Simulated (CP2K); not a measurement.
# N2O (nitrous oxide): B3LYP/6-31G(d) (spherical functions)

What is the energy change on altering one bond length of N2O (nitrous oxide) at B3LYP/6-31G* (spherical functions)? 

The results are computed with CP2K 2026.2.

10 further runs of the same task are left out: 8 that didn't finish, 2 set aside as unsound or not needed.

**What was measured.**

From NIST CCCBDB, for the gas: dipole moment 0.17 D.

The runs below are set against these values where they give the same quantity.

**1. The system as given**

N2O has 3 atoms, charge 0, and is taken as a singlet. SMILES: `N#[N+][O-]`. Geometry: relaxed at PBE0-D4/def2-TZVP.

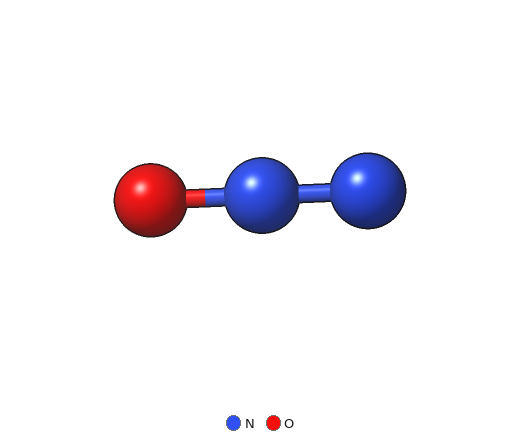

Viewed from a chosen angle; nitrogen blue, oxygen red.

**2. A single-point energy at B3LYP/6-31G(d) (spherical functions)**

The input, molecule.inp:

```
&GLOBAL
   PROJECT molecule
   RUN_TYPE ENERGY
   PRINT_LEVEL MEDIUM
&END GLOBAL

&FORCE_EVAL
   METHOD Quickstep
   &DFT
      BASIS_SET_FILE_NAME ./6_31gs.basis
      POTENTIAL_FILE_NAME POTENTIAL
      ! Quickstep
      &QS
         METHOD GAPW
         EPS_DEFAULT 1.0E-10
      &END QS
      &MGRID
         CUTOFF 280
         REL_CUTOFF 50
         NGRIDS 4
      &END MGRID
      &POISSON
         PERIODIC NONE
         POISSON_SOLVER MULTIPOLE
      &END POISSON
      ! SCF settings
      &SCF
         SCF_GUESS ATOMIC
         EPS_SCF 1.0E-07
         MAX_SCF 80
         ADDED_MOS 3
         &DIAGONALIZATION
            ALGORITHM STANDARD
         &END DIAGONALIZATION
         &MIXING
            METHOD DIRECT_P_MIXING
            ALPHA 0.4
         &END MIXING
      &END SCF
      ! exchange and correlation
      &XC
         &XC_FUNCTIONAL
            &HYB_GGA_XC_B3LYP
            &END HYB_GGA_XC_B3LYP
         &END XC_FUNCTIONAL
         &HF
            FRACTION 0.2
            &SCREENING
               EPS_SCHWARZ 1.0E-10
            &END SCREENING
            &MEMORY
               MAX_MEMORY 1050
            &END MEMORY
         &END HF
      &END XC
      &PRINT
         &MOMENTS
            PERIODIC F
            REFERENCE COM
            MAX_MOMENT 1
         &END MOMENTS
         &MO ON
            ENERGIES T
            OCCUPATION_NUMBERS T
            NDIGITS 6
            &EACH
               QS_SCF 0
            &END EACH
            ADD_LAST NUMERIC
         &END MO
         &LOWDIN ON
         &END LOWDIN
         &HIRSHFELD OFF
         &END HIRSHFELD
      &END PRINT
   &END DFT
   &SUBSYS
      &CELL
         ABC 8 9 7.3
         PERIODIC NONE
      &END CELL
      &COORD
         SCALED T
         N    0.43551250   0.61217222   0.47680822
         N    0.49842500   0.50275000   0.49942466
         O    0.56448750   0.38782778   0.52319178
      &END COORD
      &KIND N
         BASIS_SET 6-31Gs
         POTENTIAL ALL
         LEBEDEV_GRID 194
         RADIAL_GRID 100
      &END KIND
      &KIND O
         BASIS_SET 6-31Gs
         POTENTIAL ALL
         LEBEDEV_GRID 194
         RADIAL_GRID 100
      &END KIND
   &END SUBSYS
&END FORCE_EVAL
```

Command:

```bash
OMP_NUM_THREADS=1 cp2k.psmp molecule.inp > molecule.out
```

Standard output:

```text
CP2K| version string:                                       CP2K version 2026.2
[...]
 GLOBAL| Method name                                                        CP2K
[...]
 GLOBAL| Run type                                                         ENERGY
[...]
 DFT| Spin restricted Kohn-Sham (RKS) calculation                            RKS
 DFT| Multiplicity                                                             1
[...]
 DFT| Charge                                                                   0
[...]
 FUNCTIONAL| HYB_GGA_XC_B3LYP:
[...]
 QS| Method:                                                                GAPW
[...]
 QS| Density cutoff [a.u.]:                                                140.0
[...]
 QS| Relative density cutoff [a.u.]:                                        25.0
[...]
                             - Atoms:                                          3
[...]
                             - Spherical basis functions:                     42
[...]
 Number of electrons:                                                         22
[...]
     1 P_Mix/Diag. 0.40E+00    1.3     0.44825848      -185.4030238102 -1.85E+02
[...]
    15 DIIS/Diag.  0.17E-06    0.6     0.00000006      -184.6548594377 -1.17E-12
  *** SCF run converged in    15 steps ***
[...]
  Overlap energy of the core charge distribution:               0.00000565559219
  Self energy of the core charge distribution:               -168.50927371423774
  Core Hamiltonian energy:                                    -21.32298455360598
  Hartree energy:                                              34.72046716851841
  Exchange-correlation energy:                                 -7.00607615609551
  Hartree-Fock Exchange energy:                                -4.26131595848324
[...]
                     Mulliken Population Analysis
 #  Atom  Element  Kind  Atomic population                           Net charge
       1     N        1          7.108033                             -0.108033
       2     N        1          6.457741                              0.542259
       3     O        2          8.434226                             -0.434226
 # Total charge                             22.000000                 -0.000000
[...]
  Dipole moment [Debye]
    X=  0.2051903E-01 Y= -0.3945349E-01 Z=  0.6635222E-02  Total=      0.0449626
 ENERGY| Total FORCE_EVAL ( QS ) energy [hartree]           -184.654859437724781
[...]
```

Run time: 11 s. Hardware: 1 thread of Arm Neoverse V1, shared host; peak memory 0.37 GiB.

**3. The distorted shape**

The input, gas.inp:

```
&GLOBAL
    PROJECT gas
    RUN_TYPE ENERGY
    PRINT_LEVEL MEDIUM
&END GLOBAL
&FORCE_EVAL
    METHOD QS
    &DFT
        BASIS_SET_FILE_NAME ./6_31gs.basis
        POTENTIAL_FILE_NAME POTENTIAL
        &QS
            METHOD GAPW
            EPS_DEFAULT 1.0E-10
        &END QS
        &MGRID
            CUTOFF 280
            REL_CUTOFF 50
            NGRIDS 4
        &END MGRID
        &POISSON
            PERIODIC NONE
            POISSON_SOLVER MULTIPOLE
        &END POISSON
        &SCF
            SCF_GUESS ATOMIC
            EPS_SCF 1.0E-07
            MAX_SCF 80
            ADDED_MOS 3
            &DIAGONALIZATION
                ALGORITHM STANDARD
            &END DIAGONALIZATION
            &MIXING
                METHOD DIRECT_P_MIXING
                ALPHA 0.4
            &END MIXING
        &END SCF
        &XC
            &XC_FUNCTIONAL
                &HYB_GGA_XC_B3LYP
                &END HYB_GGA_XC_B3LYP
            &END XC_FUNCTIONAL
            &HF
                FRACTION 0.2
                &SCREENING
                    EPS_SCHWARZ 1.0E-10
                &END SCREENING
                &MEMORY
                    MAX_MEMORY 1050
                &END MEMORY
            &END HF
        &END XC
        &PRINT
            &MOMENTS
                PERIODIC F
                REFERENCE COM
                MAX_MOMENT 1
            &END MOMENTS
            &MO ON
                ENERGIES T
                OCCUPATION_NUMBERS T
                NDIGITS 6
                &EACH
                    QS_SCF 0
                &END EACH
                ADD_LAST NUMERIC
            &END MO
            &LOWDIN ON
            &END LOWDIN
            &HIRSHFELD OFF
            &END HIRSHFELD
        &END PRINT
    &END DFT
    &SUBSYS
        &CELL
            ABC 8.7 10.3 7.5
            PERIODIC NONE
        &END CELL
        &COORD
            N      3.516990     6.780149     3.476597
            N      4.020290     5.795349     3.641697
            O      5.183010     3.519851     4.023403
        &END COORD
        &KIND N
            BASIS_SET 6-31Gs
            POTENTIAL ALL
            LEBEDEV_GRID 194
            RADIAL_GRID 100
        &END KIND
        &KIND O
            BASIS_SET 6-31Gs
            POTENTIAL ALL
            LEBEDEV_GRID 194
            RADIAL_GRID 100
        &END KIND
    &END SUBSYS
&END FORCE_EVAL
```

Command:

```bash
OMP_NUM_THREADS=1 cp2k.psmp -i gas.inp -o gas.out
```

Standard output:

```text
CP2K| version string:                                       CP2K version 2026.2
[...]
 GLOBAL| Method name                                                        CP2K
[...]
 GLOBAL| Run type                                                         ENERGY
[...]
 DFT| Spin restricted Kohn-Sham (RKS) calculation                            RKS
 DFT| Multiplicity                                                             1
[...]
 DFT| Charge                                                                   0
[...]
 FUNCTIONAL| HYB_GGA_XC_B3LYP:
[...]
 QS| Method:                                                                GAPW
[...]
 QS| Density cutoff [a.u.]:                                                140.0
[...]
 QS| Relative density cutoff [a.u.]:                                        25.0
[...]
                             - Atoms:                                          3
[...]
                             - Spherical basis functions:                     42
[...]
 Number of electrons:                                                         22
[...]
     1 P_Mix/Diag. 0.40E+00    1.3     0.41583113      -184.6017218173 -1.85E+02
[...]
    19 DIIS/Diag.  0.16E-06    0.7     0.00000002      -184.4850395025  1.14E-13
  *** SCF run converged in    19 steps ***
[...]
  Overlap energy of the core charge distribution:               0.00000551513342
  Self energy of the core charge distribution:               -168.50927371423774
  Core Hamiltonian energy:                                    -22.01595939447226
  Hartree energy:                                              35.39681563694624
  Exchange-correlation energy:                                 -6.84509889196165
  Hartree-Fock Exchange energy:                                -4.23884012337377
[...]
                     Mulliken Population Analysis
 #  Atom  Element  Kind  Atomic population                           Net charge
       1     N        1          6.982247                              0.017753
       2     N        1          6.968887                              0.031113
       3     O        2          8.048866                             -0.048866
 # Total charge                             22.000000                 -0.000000
[...]
  Dipole moment [Debye]
    X= -0.3391241E+00 Y=  0.6583238E+00 Z= -0.1120120E+00  Total=      0.7489607
 ENERGY| Total FORCE_EVAL ( QS ) energy [hartree]           -184.485039502512677
[...]
```

Wall time 15 s (1 thread of Arm Neoverse V1, shared host); peak memory 0.42 GiB.

**4. Results**

At B3LYP/6-31G* (spherical functions):

| quantity | value |
| --- | --- |
| first shape: total energy | -184.65486 Eh |
| first shape: dipole moment | 0.04 D |
| first shape: HOMO energy | -9.28 eV |
| first shape: LUMO energy | -0.19 eV |
| first shape: HOMO–LUMO gap | 9.09 eV |
| distorted shape: total energy | -184.48504 Eh |
| distorted shape: dipole moment | 0.75 D |
| distorted shape: HOMO energy | -9.08 eV |
| distorted shape: LUMO energy | -6.77 eV |
| distorted shape: HOMO–LUMO gap | 2.31 eV |
| energy change with the N2–O3 bond stretched from 1.174 to 2.584 Å | 4.621 eV |

What this shows: One bond (distorted shape) is far stretched, which a spin-restricted single reference describes badly; a broken-symmetry solution may lie lower. With the N2–O3 bond stretched from 1.174 to 2.584 Å the energy rises by 4.62 eV (107 kcal/mol). The first shape isn't relaxed at this level, so the change isn't measured from a minimum. A restricted reference can't describe the breaking bond well at this length. Experiment gives 0.17 D for the dipole moment (NIST CCCBDB), so the computed value is 0.13 D (74 %) too low.
